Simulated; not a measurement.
# C₃H₃N: single points with varied inputs

Aim: run C₃H₃N under a spread of inputs, and see what each costs and gives.

The runs use an electronic-structure code, Gaussian basis; the settings change from run to run.

### Step 1. The relaxed structure

The geometry comes from an earlier relaxation with PBE0-D4 in a triple-zeta def2 set; it is a stationary point, not always the lowest conformer.

SMILES `C=C=C=N`, 7 atoms, charge 0, spin multiplicity 1.

Atoms are counted from 1 here; the program's logs count them from 0.

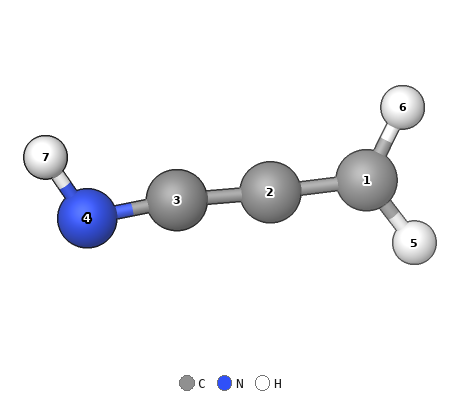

The structure; carbon grey, nitrogen blue, hydrogen white; atoms are numbered from 1 in the order of the file.

### Step 2. BLYP/pcseg-2

Options: a grid of angular degree 47, D3(BJ) dispersion, relativity set to none.

in.yaml reads:

```yaml
crystal:
  periodic: [false, false, false]
  atoms:
    - {symbol: C, position_ang: [-0.970200, 1.187604, 0.151406]}
    - {symbol: C, position_ang: [-0.171363, 0.177213, -0.082747]}
    - {symbol: C, position_ang: [0.617977, -0.803582, -0.258302]}
    - {symbol: N, position_ang: [1.342062, -1.751011, -0.567762]}
    - {symbol: H, position_ang: [-1.568929, 1.635810, -0.638720]}
    - {symbol: H, position_ang: [-1.070377, 1.622227, 1.143749]}
    - {symbol: H, position_ang: [1.882130, -2.136361, 0.206776]}
basis:
  gaussian: {orbitals: pcseg-2, final_grid: {core_spheres: 20, valence_spheres: 16, degree: 47}}
hamiltonian: {xc: {name: BLYP}, dispersion: d3bj, pseudopotentials: {relativity: none}}
```

Run with:

```console
> dft run in.yaml --threads 2 --pin off --events-out ev --progress --plain --max-ram 4352MiB
```

The log of the run:

```text
Functional definition: BLYP
  name "BLYP"
  cite "Becke, Phys. Rev. A 38, 3098 (1988) doi:10.1103/PhysRevA.38.3098"
  cite "Lee, Yang & Parr, Phys. Rev. B 37, 785 (1988) doi:10.1103/PhysRevB.37.785"
  parameter beta = 0.0042
  parameter a = 0.04918
  parameter b = 0.132
  parameter c = 0.2533
  parameter d = 0.349
  exchange = b88_x(beta = beta)
  correlation = lyp_c(a = a, b = b, c = c, d = d)
788 factors; their error is unknown
mean field evaluation 1: about -4636.6333 eV, gradient 6.9e1 eV
mean field evaluation 2: about -4623.7639 eV, gradient 9.7e1 eV
mean field evaluation 4: about -4646.8532 eV, gradient 1.8e1 eV
mean field evaluation 8: about -4647.7225 eV, gradient 2.6e-1 eV
mean field evaluation 16: about -4647.6681 eV, gradient 3.5e-4 eV
mean field -4647.66810662 eV, -170.7986526156 hartree, gradient 7.8e-5 eV, S^2 0.000000; 0 other end points of the search recorded, 0 dependent functions left out
reference -4647.66843976 eV, -170.7986648584 hartree; 14, 14 occupied and 148, 148 virtual orbitals, 788 factors
Total energy: -4647.89532138 eV, -170.8070026039 hartree
```

Wall time 2.4 s (2 threads of Arm Neoverse V2, shared host).

### Step 3. r2SCAN0/aug-cc-pVDZ

Changes to in.yaml since step 2:

```diff
@@ -11,3 +11,3 @@
 basis:
-  gaussian: {orbitals: pcseg-2, final_grid: {core_spheres: 20, valence_spheres: 16, degree: 47}}
-hamiltonian: {xc: {name: BLYP}, dispersion: d3bj, pseudopotentials: {relativity: none}}
+  gaussian: {orbitals: aug-cc-pVDZ}
+hamiltonian: {xc: {name: r2SCAN0}}
```

Launched as before.

The log of the run (excerpt; [...] marks lines left out):

```text
Functional definition: r2SCAN0
  name "r2SCAN0"
  cite "Bursch, Neugebauer, Ehlert & Grimme, J. Chem. Phys. 156, 134105 (2022) doi:10.1063/5.0086040"
  cite "Furness, Kaplan, Ning, Perdew & Sun, J. Phys. Chem. Lett. 11, 8208 (2020) doi:10.1021/acs.jpclett.0c02405"
  cite "Furness, Kaplan, Ning, Perdew & Sun, J. Phys. Chem. Lett. 11, 9248 (2020) doi:10.1021/acs.jpclett.0c03077"
  parent r2scan
[...]
1102 factors; their error is unknown
[...]
mean field -4644.07760209 eV, -170.6667040080 hartree, gradient 2.0e-5 eV, S^2 0.000000; 0 other end points of the search recorded, 0 dependent functions left out
reference -4644.07762560 eV, -170.6667048720 hartree; 14, 14 occupied and 105, 105 virtual orbitals, 1102 factors
Total energy: -4644.07762560 eV, -170.6667048720 hartree
```

Run time: 2.9 s. Hardware: 2 threads of Arm Neoverse V2, shared host.

### Step 4. CCSD/cc-pVDZ

Set apart from the defaults: relativity set to scalar, the search for lower states set to light.

Changes to in.yaml since step 3:

```diff
@@ -11,3 +11,5 @@
 basis:
-  gaussian: {orbitals: aug-cc-pVDZ}
-hamiltonian: {xc: {name: r2SCAN0}}
+  gaussian: {orbitals: cc-pVDZ}
+hamiltonian: {xc: {name: HF}, pseudopotentials: {relativity: scalar}}
+correlation: {method: ccsd}
+scf: {lower_state_search: light}
```

Launched as before.

The log of the run (excerpt; [...] marks lines left out):

```text
Functional definition: HF
  name "HF"
  cite "Fock, Z. Phys. 61, 126 (1930) doi:10.1007/BF01340294"
  parent pbe
[...]
664 factors; integrals over basis functions are off by at most 9.8e-4 eV
[...]
mean field -4619.84912781 eV, -169.7763240007 hartree, gradient 1.9e-6 eV, S^2 0.000000; 0 other end points of the search recorded, 0 dependent functions left out; unrestricted orbitals would lower it
4 core orbitals not correlated: weight in the atoms' cores, before any rotation towards them, 1.000 or more for the frozen orbitals, at most 0.000 for the correlated occupied ones
reference -4619.84912781 eV, -169.7763240007 hartree; 10, 10 occupied and 57, 57 virtual orbitals, 664 factors
second order -14.70511555 eV of doubles, -0.00000000 eV of singles
cycle   1  -14.85530676 eV  change   -1.5e-1 eV  update   1.1e-1
[...]
cycle  10  -15.47010855 eV  change    2.5e-5 eV  update   1.9e-5
Total energy: -4635.31923636 eV, -170.3448400038 hartree
Relativity: scalar
```

Wall time 1.2 s (2 threads of Arm Neoverse V2, shared host).

T1 0.016.

### Step 5. r2SCAN50/pcseg-2

Set apart from the defaults: high accuracy.

Changes to in.yaml since step 4:

```diff
@@ -11,5 +11,5 @@
 basis:
-  gaussian: {orbitals: cc-pVDZ}
-hamiltonian: {xc: {name: HF}, pseudopotentials: {relativity: scalar}}
-correlation: {method: ccsd}
-scf: {lower_state_search: light}
+  gaussian: {orbitals: pcseg-2}
+hamiltonian: {xc: {name: r2SCAN50}}
+accuracy: high
+output: {forces: true}
```

Launched as before.

The log of the run (excerpt; [...] marks lines left out):

```text
Functional definition: r2SCAN50
  name "r2SCAN50"
  cite "Bursch, Neugebauer, Ehlert & Grimme, J. Chem. Phys. 156, 134105 (2022) doi:10.1063/5.0086040"
  cite "Furness, Kaplan, Ning, Perdew & Sun, J. Phys. Chem. Lett. 11, 8208 (2020) doi:10.1021/acs.jpclett.0c02405"
  cite "Furness, Kaplan, Ning, Perdew & Sun, J. Phys. Chem. Lett. 11, 9248 (2020) doi:10.1021/acs.jpclett.0c03077"
  parent r2scan
[...]
2802 factors; integrals over basis functions are off by at most 9.4e-9 eV
[...]
mean field -4644.40384543 eV, -170.6786932296 hartree, gradient 5.3e-8 eV, S^2 0.000000; 0 other end points of the search recorded, 0 dependent functions left out
[...]
reference -4644.40384600 eV, -170.6786932505 hartree; 14, 14 occupied and 148, 148 virtual orbitals, 2802 factors
Total energy: -4644.40384600 eV, -170.6786932505 hartree
Atom 0 at    -0.970200     1.187604     0.151406 Å, force     0.194603    -0.246843    -0.055545 eV/Å
Atom 1 at    -0.171363     0.177213    -0.082747 Å, force     0.027761    -0.012717     0.061414 eV/Å
Atom 2 at     0.617977    -0.803582    -0.258302 Å, force     0.156091    -0.244558    -0.190422 eV/Å
Atom 3 at     1.342062    -1.751011    -0.567762 Å, force    -0.361194     0.627051     0.639631 eV/Å
Atom 4 at    -1.568929     1.635810    -0.638720 Å, force     0.233906    -0.188294     0.264508 eV/Å
Atom 5 at    -1.070377     1.622227     1.143749 Å, force     0.059710    -0.181599    -0.349455 eV/Å
Atom 6 at     1.882130    -2.136361     0.206776 Å, force    -0.310877     0.246960    -0.370132 eV/Å
Dipole moment:    -0.098154     0.230398     0.361461 e Å
```

It took 15 s on 2 threads of Arm Neoverse V2, shared host; peak memory 0.63 GiB.

Largest force 0.966 eV/Å, dipole 2.11 D.

### Step 6. CAM-B3LYP/def2-TZVPD

Set apart from the defaults: multiplicity 3, a grid of angular degree 11, finite nuclei, D3(BJ) dispersion.

Changes to in.yaml since step 5:

```diff
@@ -11,5 +11,5 @@
 basis:
-  gaussian: {orbitals: pcseg-2}
-hamiltonian: {xc: {name: r2SCAN50}}
-accuracy: high
+  gaussian: {orbitals: def2-TZVPD, final_grid: {core_spheres: 5, valence_spheres: 4, degree: 11}, nuclear_model: gaussian}
+magnetization: {spin_polarized: true, initial_magnetization: 2}
+hamiltonian: {xc: {name: CAM-B3LYP}, dispersion: d3bj}
 output: {forces: true}
```

The command is unchanged.

The log of the run (excerpt; [...] marks lines left out):

```text
Functional definition: CAM-B3LYP
  name "CAM-B3LYP"
  cite "Yanai, Tew & Handy, Chem. Phys. Lett. 393, 51 (2004) doi:10.1016/j.cplett.2004.06.011"
  cite "Iikura, Tsuneda, Yanai & Hirao, J. Chem. Phys. 115, 3540 (2001) doi:10.1063/1.1383587"
  cite "Becke, Phys. Rev. A 38, 3098 (1988) doi:10.1103/PhysRevA.38.3098"
  cite "Lee, Yang & Parr, Phys. Rev. B 37, 785 (1988) doi:10.1103/PhysRevB.37.785"
  cite "Vosko, Wilk & Nusair, Can. J. Phys. 58, 1200 (1980) doi:10.1139/p80-159"
[...]
  # Exact exchange under (alpha + beta erf(omega r))/r, Becke's under what is left of 1/r.
[...]
854 factors; their error is unknown
341 factors; integrals over basis functions are off by at most 1.1e-5 eV
[...]
mean field -4644.04624764 eV, -170.6655517533 hartree, gradient 4.7e-6 eV, S^2 2.025275; 2 other end points of the search recorded, 0 dependent functions left out
[...]
reference -4644.04632864 eV, -170.6655547298 hartree; 15, 13 occupied and 160, 162 virtual orbitals, 854 factors
Total energy: -4644.12586302 eV, -170.6684775646 hartree
Atom 0 at    -0.970200     1.187604     0.151406 Å, force    -1.208505     1.511583     0.301325 eV/Å
Atom 1 at    -0.171363     0.177213    -0.082747 Å, force     0.747192    -0.915660    -0.126035 eV/Å
Atom 2 at     0.617977    -0.803582    -0.258302 Å, force    -0.311364     0.118299    -0.767850 eV/Å
Atom 3 at     1.342062    -1.751011    -0.567762 Å, force     0.323223     0.081803     1.432538 eV/Å
Atom 4 at    -1.568929     1.635810    -0.638720 Å, force     0.117262    -0.100609     0.116447 eV/Å
Atom 5 at    -1.070377     1.622227     1.143749 Å, force     0.035555    -0.093125    -0.164178 eV/Å
Atom 6 at     1.882130    -2.136361     0.206776 Å, force     0.296637    -0.602292    -0.792247 eV/Å
Dipole moment:     0.041656     0.034723     0.262024 e Å
```

It took 9.5 s on 2 threads of Arm Neoverse V2, shared host; peak memory 0.49 GiB.

Largest force 1.959 eV/Å, dipole 1.29 D, ⟨S²⟩ 2.025.

### Step 7. wPBEh/aug-cc-pVTZ

Options: a grid of angular degree 11.

Changes to in.yaml since step 6:

```diff
@@ -11,5 +11,4 @@
 basis:
-  gaussian: {orbitals: def2-TZVPD, final_grid: {core_spheres: 5, valence_spheres: 4, degree: 11}, nuclear_model: gaussian}
-magnetization: {spin_polarized: true, initial_magnetization: 2}
-hamiltonian: {xc: {name: CAM-B3LYP}, dispersion: d3bj}
+  gaussian: {orbitals: aug-cc-pVTZ, final_grid: {core_spheres: 5, valence_spheres: 4, degree: 11}}
+hamiltonian: {xc: {name: wPBEh}}
 output: {forces: true}
```

The command is unchanged.

The log of the run (excerpt; [...] marks lines left out):

```text
Functional definition: wPBEh
  name "wPBEh"
  cite "Heyd, Scuseria & Ernzerhof, J. Chem. Phys. 118, 8207 (2003) doi:10.1063/1.1564060"
  cite "Krukau, Vydrov, Izmaylov & Scuseria, J. Chem. Phys. 125, 224106 (2006) doi:10.1063/1.2404663"
  cite "Heyd & Scuseria, J. Chem. Phys. 120, 7274 (2004) doi:10.1063/1.1668634"
  cite "Ernzerhof & Perdew, J. Chem. Phys. 109, 3313 (1998) doi:10.1063/1.476928"
  cite "Perdew, Burke & Ernzerhof, Phys. Rev. Lett. 77, 3865 (1996) doi:10.1103/PhysRevLett.77.3865"
  parent pbe
[...]
988 factors; their error is unknown
115 factors; integrals over basis functions are off by at most 1.7e-6 eV
[...]
mean field -4643.55031370 eV, -170.6473265169 hartree, gradient 4.1e-5 eV, S^2 0.000000; 0 other end points of the search recorded, 0 dependent functions left out
[...]
reference -4643.55037795 eV, -170.6473288782 hartree; 14, 14 occupied and 239, 239 virtual orbitals, 988 factors
Total energy: -4643.55037795 eV, -170.6473288782 hartree
Atom 0 at    -0.970200     1.187604     0.151406 Å, force     0.022305    -0.034597    -0.022881 eV/Å
Atom 1 at    -0.171363     0.177213    -0.082747 Å, force     0.008589    -0.009294     0.001646 eV/Å
Atom 2 at     0.617977    -0.803582    -0.258302 Å, force    -0.057212     0.073980     0.023163 eV/Å
Atom 3 at     1.342062    -1.751011    -0.567762 Å, force     0.053007    -0.042912     0.062695 eV/Å
Atom 4 at    -1.568929     1.635810    -0.638720 Å, force     0.002243     0.007747     0.029113 eV/Å
Atom 5 at    -1.070377     1.622227     1.143749 Å, force    -0.024619     0.022545    -0.019846 eV/Å
Atom 6 at     1.882130    -2.136361     0.206776 Å, force    -0.004314    -0.017470    -0.073891 eV/Å
Dipole moment:    -0.090505     0.211146     0.329244 e Å
```

Run time: 3.8 s. Hardware: 2 threads of Arm Neoverse V2, shared host; peak memory 0.61 GiB.

Largest force 0.096 eV/Å, dipole 1.93 D.

### Step 8. RPBE/6-31++G**

This run has D3(BJ) with three-body dispersion, high accuracy.

Changes to in.yaml since step 7:

```diff
@@ -11,4 +11,5 @@
 basis:
-  gaussian: {orbitals: aug-cc-pVTZ, final_grid: {core_spheres: 5, valence_spheres: 4, degree: 11}}
-hamiltonian: {xc: {name: wPBEh}}
+  gaussian: {orbitals: "6-31++G**"}
+hamiltonian: {xc: {name: RPBE}, dispersion: d3bjatm}
+accuracy: high
 output: {forces: true}
```

Launched as before.

The log of the run (excerpt; [...] marks lines left out):

```text
Functional definition: RPBE
  name "RPBE"
  cite "Hammer, Hansen & Nørskov, Phys. Rev. B 59, 7413 (1999) doi:10.1103/PhysRevB.59.7413"
  cite "Perdew, Burke & Ernzerhof, Phys. Rev. Lett. 77, 3865 (1996) doi:10.1103/PhysRevLett.77.3865"
[...]
1883 factors; integrals over basis functions are off by at most 2.8e-9 eV
[...]
mean field -4647.93052623 eV, -170.8082963584 hartree, gradient 5.0e-8 eV, S^2 0.000000; 0 other end points of the search recorded, 0 dependent functions left out
[...]
reference -4647.93053152 eV, -170.8082965527 hartree; 14, 14 occupied and 80, 80 virtual orbitals, 1883 factors
Total energy: -4648.53082999 eV, -170.8303571147 hartree
Atom 0 at    -0.970200     1.187604     0.151406 Å, force    -0.520986     0.652545     0.134884 eV/Å
Atom 1 at    -0.171363     0.177213    -0.082747 Å, force    -0.027386     0.005064    -0.085873 eV/Å
Atom 2 at     0.617977    -0.803582    -0.258302 Å, force    -0.320961     0.502266     0.395023 eV/Å
Atom 3 at     1.342062    -1.751011    -0.567762 Å, force     0.886232    -1.323531    -0.889750 eV/Å
Atom 4 at    -1.568929     1.635810    -0.638720 Å, force    -0.227152     0.188804    -0.243704 eV/Å
Atom 5 at    -1.070377     1.622227     1.143749 Å, force    -0.068093     0.186540     0.333925 eV/Å
Atom 6 at     1.882130    -2.136361     0.206776 Å, force     0.278347    -0.211688     0.355495 eV/Å
Dipole moment:    -0.066983     0.190187     0.349882 e Å
```

Wall time 3.7 s (2 threads of Arm Neoverse V2, shared host).

Largest force 1.824 eV/Å, dipole 1.94 D.

### Step 9. BHLYP/aug-cc-pVTZ

Changes to in.yaml since step 8:

```diff
@@ -11,5 +11,3 @@
 basis:
-  gaussian: {orbitals: "6-31++G**"}
-hamiltonian: {xc: {name: RPBE}, dispersion: d3bjatm}
-accuracy: high
-output: {forces: true}
+  gaussian: {orbitals: aug-cc-pVTZ}
+hamiltonian: {xc: {name: BHLYP}}
```

Launched as before.

The log of the run:

```text
Functional definition: BHLYP
  name "BHLYP"
  cite "Becke, J. Chem. Phys. 98, 1372 (1993) doi:10.1063/1.464304"
  cite "Becke, Phys. Rev. A 38, 3098 (1988) doi:10.1103/PhysRevA.38.3098"
  cite "Lee, Yang & Parr, Phys. Rev. B 37, 785 (1988) doi:10.1103/PhysRevB.37.785"
  parameter a = 0.5
  exchange = (1 - a)*b88_x + a*exact_x
  correlation = lyp_c
1101 factors; their error is unknown
mean field evaluation 1: about -4641.2139 eV, gradient 4.5e1 eV
mean field evaluation 2: about -4642.9506 eV, gradient 3.6e1 eV
mean field evaluation 4: about -4645.7283 eV, gradient 2.7e0 eV
mean field evaluation 8: about -4645.7480 eV, gradient 6.6e-2 eV
mean field evaluation 16: about -4645.7464 eV, gradient 3.0e-5 eV
mean field -4645.74643762 eV, -170.7280325826 hartree, gradient 3.0e-5 eV, S^2 0.000000; 0 other end points of the search recorded, 0 dependent functions left out
reference -4645.74663121 eV, -170.7280396967 hartree; 14, 14 occupied and 239, 239 virtual orbitals, 1101 factors
Total energy: -4645.74663121 eV, -170.7280396967 hartree
```

It took 3.8 s on 2 threads of Arm Neoverse V2, shared host; peak memory 0.39 GiB.

### Step 10. revPBE/def2-SVP

Options: charge +1, multiplicity 2, D3(BJ) dispersion.

Changes to in.yaml since step 9:

```diff
@@ -11,3 +11,6 @@
 basis:
-  gaussian: {orbitals: aug-cc-pVTZ}
-hamiltonian: {xc: {name: BHLYP}}
+  gaussian: {orbitals: def2-SVP}
+total_charge: 1
+magnetization: {spin_polarized: true, initial_magnetization: 1}
+hamiltonian: {xc: {name: revPBE}, dispersion: d3bj}
+output: {forces: true}
```

Launched as before.

The log of the run (excerpt; [...] marks lines left out):

```text
Functional definition: revPBE
  name "revPBE"
  cite "Zhang & Yang, Phys. Rev. Lett. 80, 890 (1998) doi:10.1103/PhysRevLett.80.890"
  cite "Perdew, Burke & Ernzerhof, Phys. Rev. Lett. 77, 3865 (1996) doi:10.1103/PhysRevLett.77.3865"
[...]
820 factors; their error is unknown
[...]
mean field -4633.88874849 eV, -170.2922705444 hartree, gradient 2.0e-5 eV, S^2 0.758839; 1 other end points of the search recorded, 0 dependent functions left out
[...]
reference -4633.88877845 eV, -170.2922716453 hartree; 14, 13 occupied and 57, 58 virtual orbitals, 820 factors
Total energy: -4634.16935029 eV, -170.3025824705 hartree
Atom 0 at    -0.970200     1.187604     0.151406 Å, force     0.193325    -0.245225    -0.056957 eV/Å
Atom 1 at    -0.171363     0.177213    -0.082747 Å, force    -2.124622     2.631628     0.445357 eV/Å
Atom 2 at     0.617977    -0.803582    -0.258302 Å, force     2.705524    -3.694190    -1.638624 eV/Å
Atom 3 at     1.342062    -1.751011    -0.567762 Å, force    -1.254499     1.819984     1.092344 eV/Å
Atom 4 at    -1.568929     1.635810    -0.638720 Å, force    -0.440989     0.315095    -0.629958 eV/Å
Atom 5 at    -1.070377     1.622227     1.143749 Å, force    -0.048369     0.301721     0.764822 eV/Å
Atom 6 at     1.882130    -2.136361     0.206776 Å, force     0.969630    -1.129012     0.023017 eV/Å
Dipole moment:    -0.076747     0.187585     0.306125 e Å
```

Wall time 1.6 s (2 threads of Arm Neoverse V2, shared host).

Largest force 4.863 eV/Å, ⟨S²⟩ 0.759.

### Step 11. The runs in one table

| level | charge | multiplicity | geometry | functions | energy (eV) | time |
| --- | --- | --- | --- | --- | --- | --- |
| BLYP/pcseg-2 | 0 | 1 | relaxed | 162 | -4647.895 | 2.4 s |
| r2SCAN0/aug-cc-pVDZ | 0 | 1 | relaxed | 119 | -4644.078 | 2.9 s |
| CCSD/cc-pVDZ | 0 | 1 | relaxed | 71 | -4635.319 | 1.2 s |
| r2SCAN50/pcseg-2 | 0 | 1 | relaxed | 162 | -4644.404 | 15 s |
| CAM-B3LYP/def2-TZVPD | 0 | 3 | relaxed | 175 | -4644.126 | 9.5 s |
| wPBEh/aug-cc-pVTZ | 0 | 1 | relaxed | 253 | -4643.550 | 3.8 s |
| RPBE/6-31++G** | 0 | 1 | relaxed | 94 | -4648.531 | 3.7 s |
| BHLYP/aug-cc-pVTZ | 0 | 1 | relaxed | 253 | -4645.747 | 3.8 s |
| revPBE/def2-SVP | 1 | 2 | relaxed | 71 | -4634.169 | 1.6 s |

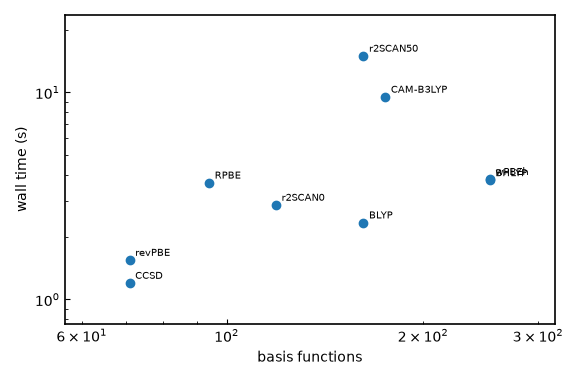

Wall time against the number of basis functions (shared host).

### Step 12. Results

| quantity | value |
| --- | --- |
| runs | 9 |
| quickest | CCSD/cc-pVDZ, 1.2 s |
| slowest | r2SCAN50/pcseg-2, 15 s |
| spread of total energies, same state and geometry | 13.2 eV |
| dipole, same state and geometry | 1.93 to 2.11 D |

Run time spans a factor of 13, from CCSD/cc-pVDZ to r2SCAN50/pcseg-2. The jobs differ in tasks and options as well as level. The totals spread over 13 eV; they can't be compared across methods or bases. At the PBE0-D4/def2-TZVP geometry and in the same state, runs without warnings or point charges leave forces up to 1.82 eV/Å (RPBE/6-31++G**). At that geometry and state the dipole changes by 10 % between the lowest and highest value.
